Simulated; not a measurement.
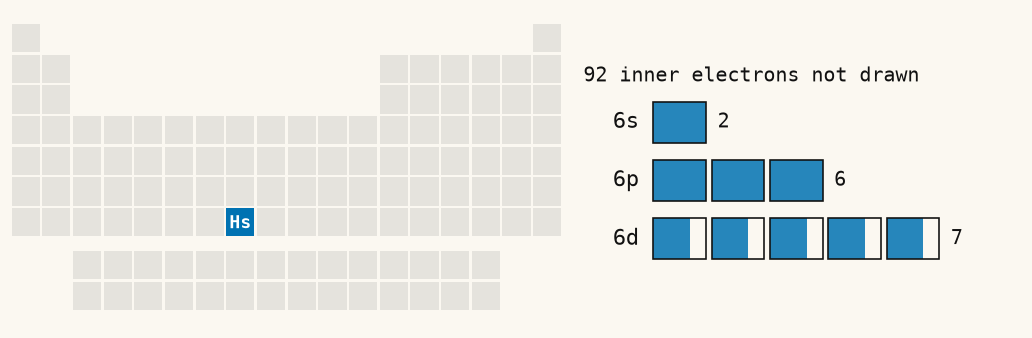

*Left, the place of hassium in the periodic table; right, the outer shells as the input fills them: a box for each of the 2l + 1 orbitals, shaded by the share of the shell that is filled, with the electron count at the right.*

**Atomic calculation for Hs⁺**

System: the hassium ion Hs⁺ in the configuration [Rn] 5f14 6d7 (high spin).
Method: non-relativistic Kohn-Sham, PBE, spin-polarised, spherical densities, point nucleus (the in-house radial solver).

## The input
```
Z 108
configuration [Rn] 5f14 6d7
relativity non-relativistic
functional pbe,pbe
spin polarised
nucleus point
```

Energies in input and log are in hartree, lengths in bohr.

## Output
```
1s      1   1.0000       -5150.59151485
2s      1   1.0000        -923.05556033
2p      1   3.0000        -897.84066742
3s      1   1.0000        -245.47544897
3p      1   3.0000        -232.69107639
3d      1   5.0000        -208.79197041
4s      1   1.0000         -67.64623640
4p      1   3.0000         -61.40877589
4d      1   5.0000         -49.69109572
4f      1   7.0000         -33.20322312
5s      1   1.0000         -15.89771284
5p      1   3.0000         -13.22579243
5d      1   5.0000          -8.39946284
5f      1   7.0000          -2.35588546
6s      1   1.0000          -2.50492186
6p      1   3.0000          -1.69051735
6d      1   5.0000          -0.49420290
1s      2   1.0000       -5150.59156911
2s      2   1.0000        -923.05190982
2p      2   3.0000        -897.83783715
3s      2   1.0000        -245.47412121
3p      2   3.0000        -232.68985381
3d      2   5.0000        -208.78983249
4s      2   1.0000         -67.64425310
4p      2   3.0000         -61.40659903
4d      2   5.0000         -49.68837523
4f      2   7.0000         -33.20063859
5s      2   1.0000         -15.89285579
5p      2   3.0000         -13.22102346
5d      2   5.0000          -8.39434848
5f      2   7.0000          -2.34611241
6s      2   1.0000          -2.45886185
6p      2   3.0000          -1.63719071
6d      2   2.0000          -0.43353955
Etot -37559.095196022565
Ekin 37552.7037423212
Encl -89060.95653788353
Eh 14515.696330752358
Exc -566.5387312125974
err 7.824699926076461e-09
it 14
```

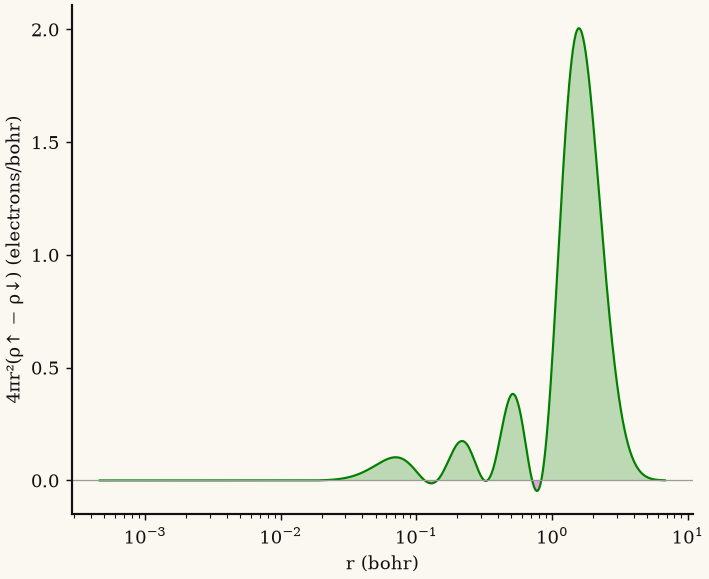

*The radial spin density.*

The curve integrates to 3 unpaired electrons, held by 6d (+3). Its largest value, 2.01 electrons/bohr, lies near r = 1.6 bohr. Regions of the opposite sign hold 0.0039 electrons in all, from the polarisation of filled shells. At the nucleus the spin density is −2.78 bohr⁻³.

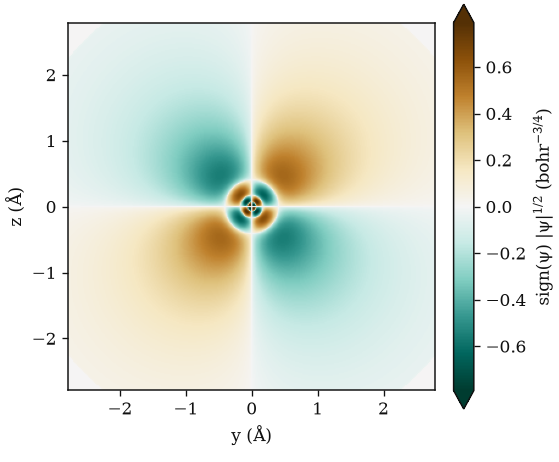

*One occupied orbital of down spin is shown. In the yz plane through the nucleus, the colour gives the signed square root of ψ. (1 bohr = 0.529 Å.) The radial function comes from the spherical calculation and is multiplied by a real spherical harmonic; the overall sign is chosen so that the largest lobe of P(r) is positive.*

It is 6d(yz) of down spin. It has the nodal planes xy and xz and 3 radial nodes, at r = 0.129, 0.325 and 0.771 bohr. The outermost maximum of P² lies at 1.56 bohr, ⟨r⟩ = 1.99 bohr, 90 % of the charge lies within 3.06 bohr, and the eigenvalue is −11.8 eV, with 2 electrons in the shell for this spin.

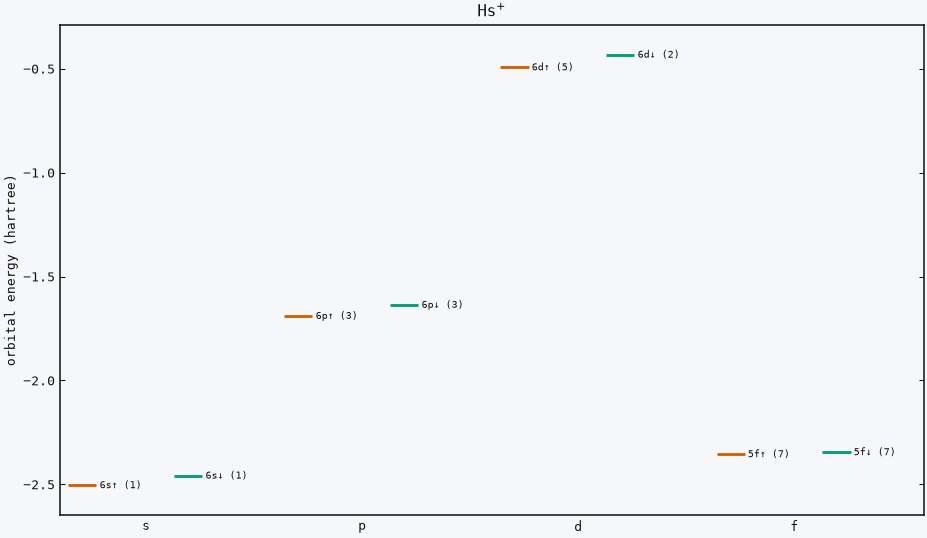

*The outer levels are drawn by angular momentum (occupations in brackets, up spins at the left of each column and down spins at the right).*

The highest occupied level is 6d down at −0.434 hartree. The highest 6 occupied levels, from the top down, are 6d down (−0.434 hartree), 6d up (−0.494 hartree), 6p down (−1.64 hartree), 6p up (−1.69 hartree), 5f down (−2.35 hartree), 5f up (−2.36 hartree). The largest exchange splitting (down less up) among the shells drawn in both spins is that of 6d, 0.0607 hartree.

## Key numbers

- outcome: converged
- total energy: −37559.0952 hartree
- kinetic energy: 37552.7037 hartree
- electron–nucleus energy: −89060.9565 hartree
- Hartree energy: 14515.6963 hartree
- exchange–correlation energy: −566.538731 hartree
- radius at density 0.001 e/bohr³: 4.09 bohr
- SCF iterations: 14
- hardware: 1 CPU thread, shared host

## Notes

Relativity is left out, which matters for an atom this heavy.

The run behind this needed 0.2 s of wall time on one thread (processor not recorded).
